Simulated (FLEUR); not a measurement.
## Energy of ZrS along an even scaling of the cell

System: ZrS (Fm-3m, 2 atoms in the cell).
Method: Kohn-Sham DFT of a periodic cell, LDA, all-electron, no spin polarisation (FLEUR MaX-R8.1 (later development tree)).

The 5 runs differ only in the geometry, by an even scaling of the cell at fixed fractional positions. The structure derives from an entry of the Crystallography Open Database.

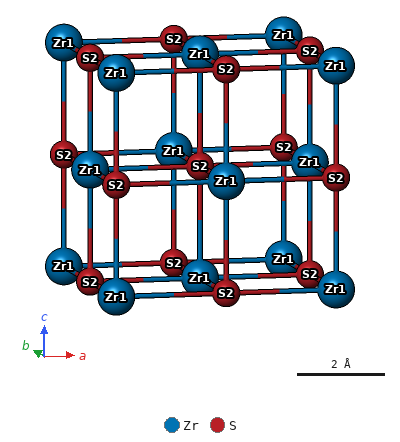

Figure 1. The structure of run 3 (ball-and-stick view of the cell 4 times as large as that of the calculation, set on its symmetry axes, seen slightly off an axis; atoms are numbered from 1 in the order of the input). An atom can appear more than once, as a periodic image.

**Input of run 3**
```
<?xml version="1.0" encoding="UTF-8" standalone="no"?>
<fleurInput fleurInputVersion="0.39">
   <comment>
      ZrS                                                                                                 
   </comment>
   <calculationSetup>
      <cutoffs Kmax="5.13" Gmax="15.9" GmaxXC="15.9" numbands="0"/>
      <scfLoop itmax="60" minDistance="0.00001" maxIterBroyd="15" imix="Anderson" alpha="0.05" precondParam="0.0" spinf="2.0" sdNocoIR="T"/>
      <coreElectrons ctail="T" frcor="F" kcrel="0" coretail_lmax="0"/>
      <xcFunctional name="vwn" relativisticCorrections="F"/>
      <magnetism jspins="1"/>
      <soc l_soc="F" theta="0.0" phi="0.0" spav="F"/>
      <expertModes spex="0" secvar="F"/>
      <geometryOptimization l_f="F" forcealpha="1.0" forcemix="BFGS" epsdisp="0.00001" epsforce="0.00001"/>
      <ldaU l_linMix="F" mixParam="0.05" spinf="1.0"/>
   </calculationSetup>
   <cell>
      <bzIntegration valenceElectrons="18.0" mode="hist" fermiSmearingEnergy="0.00183747">
         <kPointListSelection listName="default-1"/>
         <!-- k-points included here -->
         <xi:include xmlns:xi="http://www.w3.org/2001/XInclude" href="kpts.xml"> </xi:include>
      </bzIntegration>
      <!-- symmetry operations included here -->
      <xi:include xmlns:xi="http://www.w3.org/2001/XInclude" href="sym.xml"> </xi:include>
      <bulkLattice scale="1.0000000000">
         <bravaisMatrix>
            <row-1>    0.0000000000000000     4.9605310770749993     4.9605310770749993</row-1>
            <row-2>    4.9605310770749993     0.0000000000000000     4.9605310770749993</row-2>
            <row-3>    4.9605310770749993     4.9605310770749993     0.0000000000000000</row-3>
         </bravaisMatrix>
      </bulkLattice>
   </cell>
   <atomSpecies>
      <species name="Zirconium (Zr)" element="Zr" atomicNumber="40">
         <mtSphere radius="2.55" gridPoints="869" logIncrement="0.015"/>
         <atomicCutoffs lmax="10" lnonsphr="10"/>
         <electronConfig flipSpins="F">
            <coreConfig>(1s1/2) (2s1/2) (2p1/2) (2p3/2) (3s1/2) (3p1/2) (3p3/2) (3d3/2) (3d5/2)</coreConfig>
            <valenceConfig>(4s1/2) (4p1/2) (4p3/2) (5s1/2) (4d3/2) (4d5/2)</valenceConfig>
            <stateOccupation state="(4d3/2)" spinUp="0.400000" spinDown="0.400000"/>
            <stateOccupation state="(4d5/2)" spinUp="0.600000" spinDown="0.600000"/>
         </electronConfig>
         <energyParameters s="5" p="5" d="4" f="4"/>
         <lo type="SCLO" l="0" n="4" eDeriv="0"/>
         <lo type="SCLO" l="1" n="4" eDeriv="0"/>
         <lo type="SCLO" l="1" n="4" eDeriv="1"/>
         <lo type="SCLO" l="2" n="4" eDeriv="2"/>
         <lo type="SCLO" l="3" n="4" eDeriv="2"/>
      </species>
      <species name="Sulfur (S)" element="S" atomicNumber="16">
         <mtSphere radius="1.91" gridPoints="651" logIncrement="0.018"/>
         <atomicCutoffs lmax="8" lnonsphr="8"/>
         <electronConfig flipSpins="F">
            <coreConfig>(1s1/2) (2s1/2) (2p1/2) (2p3/2)</coreConfig>
            <valenceConfig>(3s1/2) (3p1/2) (3p3/2)</valenceConfig>
            <stateOccupation state="(3p1/2)" spinUp="0.666667" spinDown="0.666667"/>
            <stateOccupation state="(3p3/2)" spinUp="1.333333" spinDown="1.333333"/>
         </electronConfig>
         <energyParameters s="3" p="3" d="3" f="4"/>
         <lo type="SCLO" l="0" n="3" eDeriv="2"/>
         <lo type="SCLO" l="1" n="3" eDeriv="2"/>
         <lo type="SCLO" l="2" n="3" eDeriv="2"/>
         <lo type="SCLO" l="3" n="4" eDeriv="2"/>
      </species>
   </atomSpecies>
   <atomGroups>
      <atomGroup species="Zirconium (Zr)">
         <relPos label="                   1">.0000000000 .0000000000 .0000000000</relPos>
         <force calculate="T" relaxXYZ="TTT"/>
      </atomGroup>
      <atomGroup species="Sulfur (S)">
         <relPos label="                   2">1.000/2.000 1.000/2.000 1.000/2.000</relPos>
         <force calculate="T" relaxXYZ="TTT"/>
      </atomGroup>
   </atomGroups>
   <output dos="F" band="F" slice="F">
      <checks vchk="F" cdinf="F"/>
      <bandDOS minEnergy="-.5*Htr" maxEnergy="0.5*Htr" sigma="0.015" storeEVData="T"/>
      <vacuumDOS vacdos="F" integ="F" star="F" nstars="0" locx1="0.0" locy1="0.0" locx2="0.0" locy2="0.0" nstm="0" tworkf="0.0"/>
      <unfoldingBand unfoldBand="F" supercellX="1" supercellY="1" supercellZ="1"/>
      <plotting iplot="0" polar="F">
         <plot TwoD="T" vec1="  1.0  0.0  0.0" vec2="  0.0  1.0  0.0" vec3="  0.0  0.0  1.0" zero="  0.0  0.0  0.0" file="plot"/>
      </plotting>
      <chargeDensitySlicing numkpt="0" minEigenval="0.0" maxEigenval="0.0" nnne="0" pallst="F"/>
      <specialOutput eonly="F"/>
      <moessbauerParams electricFieldGradient="T" isomerShift="T" coreHyperfine="T" valenceHyperfine="T"/>
      <magneticCircularDichroism mcd="F" energyLo="-10.0" energyUp="0.0"/>
   </output>
  <!-- We include the file relax.xml here to enable relaxations (see documentation) -->
  <xi:include xmlns:xi="http://www.w3.org/2001/XInclude" href="relax.xml"> <xi:fallback/> </xi:include>
</fleurInput>
```

Command:
```bash
inpgen -f crystal.txt -profile fastHighL; fleur_MPI
```

Lattice vectors (Å) and fractional positions of run 3:
```
   0.000000    2.625000    2.625000
   2.625000    0.000000    2.625000
   2.625000    2.625000    0.000000
Zr  0.000000  0.000000  0.000000
S   0.500000  0.500000  0.500000
```

Run 4 has the same physical settings and fractional positions; its lattice vectors (Å) are:
```
   0.000000    2.659543    2.659543
   2.659543    0.000000    2.659543
   2.659543    2.659543    0.000000
```

**Results, with one run withheld**

| run | volume per atom (Å³) | free energy per atom, from the lowest run given (meV) |
| --- | --- | --- |
| 1 | 17.003 | 0.00 |
| 2 | 17.364 | 5.65 |
| 3 | 18.088 | 35.80 |
| 4 | 18.811 | ? |
| 5 | 19.173 | 118.43 |

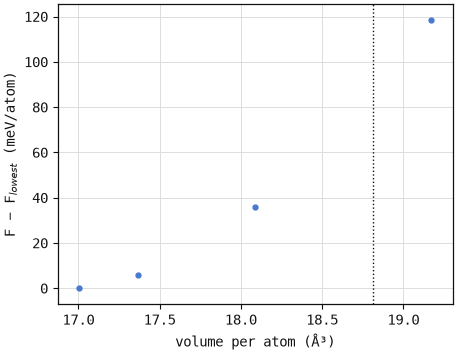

Figure 2. Free energy per atom of the runs given; the dotted line marks run 4.

Fit the runs given and predict run 4.

A quadratic polynomial in V^(−2/3) (the Birch–Murnaghan form), fitted to the 4 runs given, misses them by at most 0.06 meV per atom. With x = V^(−2/3) − 0.14627 Å⁻², it reads F = 24.607 − 8843 x + 7.8159e+05 x² (meV per atom). At run 4 it gives 86.52 meV per atom, and the run itself gives 86.65. The fit has no minimum inside this range.

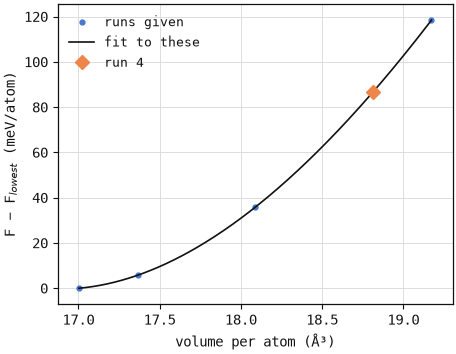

Figure 3. The fit and the withheld run.

**Output (run 4)**
```
Welcome to FLEUR        (www.flapw.de)
      MaX-Release 8.1          (www.max-centre.eu)

 ========== k-point set info ==========
 Selected k-point list: default-1
 k-point list type: mesh
 9 x 9 x 9
 Number of k points: 35

 ------------Calculation Setup---------------------------
 Number of MPI-tasks      :            1
 Number of PE/node        :            1
 Number of OMP-threads    :            1
 Most efficient MPI parallelization for:
           1           5           7          35
 Additional eigenvalue parallelization possible
 Number of basis functions:          659
 Approximate size of matrices (H+S) per k-point:         0.006 GB
 --------------------------------------------------------

 Iteration:     1   Distance:       5.42266850 me/bohr^3

 Iteration:     2   Distance:       4.84438891 me/bohr^3

 Iteration:     3   Distance:       2.38687528 me/bohr^3

 Iteration:     4   Distance:       1.24160801 me/bohr^3

 Iteration:     5   Distance:       0.54063751 me/bohr^3

 Iteration:     6   Distance:       0.04264999 me/bohr^3

 Iteration:     7   Distance:       0.03825743 me/bohr^3

 Iteration:     8   Distance:       0.00930882 me/bohr^3

 Iteration:     9   Distance:       0.00716437 me/bohr^3

 Iteration:    10   Distance:       0.00082485 me/bohr^3

 Iteration:    11   Distance:       0.00017913 me/bohr^3

 Iteration:    12   Distance:       0.00023084 me/bohr^3

 Iteration:    13   Distance:       0.00000946 me/bohr^3

 ********************************************************************
 Run finished successfully
 Stop message:
   all done
 ********************************************************************
```

Cost: 5 timed runs behind this (LDA equation of state; inputs of 2 atoms) took 48 to 83 s of wall time each (median 60 s), on one thread of AMD EPYC 7R43 (Zen 3). The hosts were shared with other jobs, which can slow a run.
